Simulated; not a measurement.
# In 5p states at the surface of In

A free-standing slab of In with (001) faces, 8 atomic layers thick. Calculated with the PBEsol functional (a plane-wave cutoff of 420 eV and 12 × 12 × 1 k-points). Curves are smoothed (Gaussian, σ = 0.15 eV).

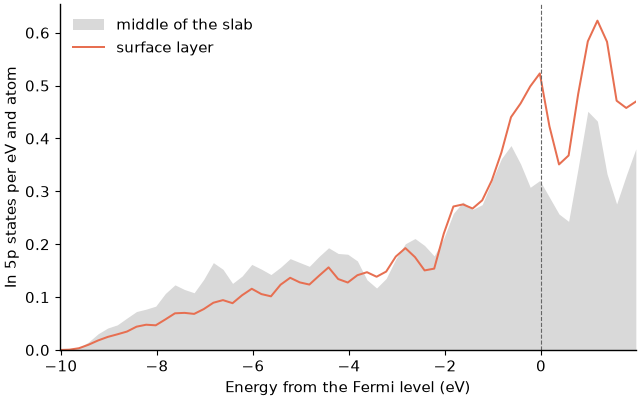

In the range drawn the filled In 5p states of a surface atom lie at −2.88 eV on average, those of an atom in the middle of the slab at −3.51 eV. At the Fermi level the surface atom has 0.51 In 5p states per eV, the inner one 0.32.

The run has no spin–orbit coupling, which matters for In. So thin a slab has no true bulk in its middle.

The run (SCF, states at listed k-points, fields at the nuclei and DOS, PBEsol, In, 8 atoms, k-mesh 12×12×1, cutoff 420 eV) took 20 s on 4 threads of Arm Neoverse V2, shared host.
